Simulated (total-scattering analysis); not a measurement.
# Who sits next to whom in glassy 53SiO₂–47K₂O (mol %)?

The sample is glassy 53SiO₂–47K₂O (mol %) at 300 K, 900 atoms in a periodic box. The method: classical molecular dynamics, Morse and Coulomb pair potential with partial charges (Pedone, Malavasi, Menziani, Cormack and Segre, J. Phys. Chem. B 110, 11780 (2006)). The density is 2.44 g/cm³. All curves are averages over 8.0 ps. How it was made: 900 atoms placed at random at 2.36 g/cm³, melted at 3500 K for 8 ps, cooled at 200 K/ps. So fast a quench leaves no time for crystals.

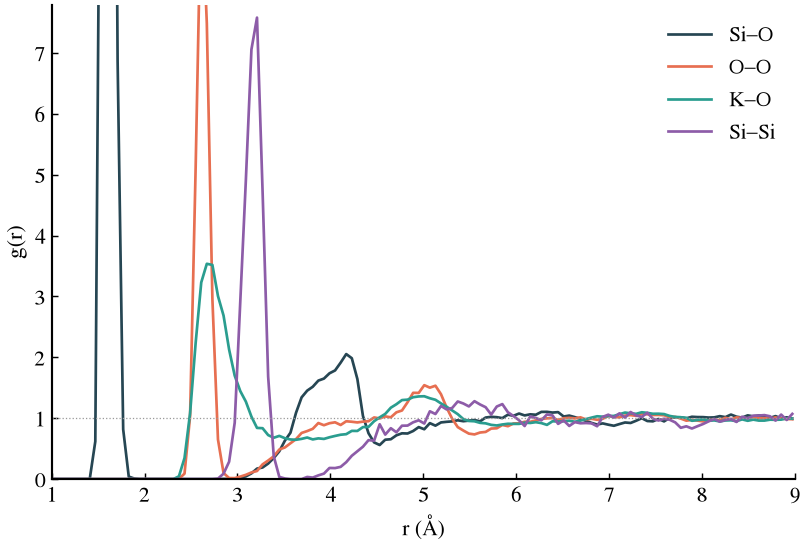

The first peaks of Si–O and O–O run out of the frame, up to g = 26 and 10. The Si–O curve has its first peak at 1.60 Å and its first minimum at 2.06 Å. Counting up to there gives 4.00 O atoms around each Si. Seen from O there are 1.39 Si: the same bonds, shared out over 2.87 times as many atoms. Between this shell and the next g(r) falls to zero, so the count doesn't depend on the exact end. At larger r the curves settle towards 1, since the order is only local. K–K and K–Si are left out. O–O and Si–Si pairs mostly aren't bonded: their first peaks are distances between second neighbours. Where g is still large at the end of a shell, the count depends much on where that end is set.

```
pair a–b  first peak (Å)  end of the first shell (Å)  g there  b around a  a around b
    Si–O            1.60                        2.06     0.00        4.00        1.39
     O–O            2.62                        2.98     0.03        4.18        4.18
     K–O            2.70                        3.62     0.66        6.10        3.71
   Si–Si            3.19                        3.62     0.00        2.39        2.39
```

Unless a measurement is named, the values are calculated.

Measured cost: 88 s on 1 thread of Arm Neoverse V1, shared host (LAMMPS, dynamics of 19646 steps in all, K14Si8O23, 900 atoms).
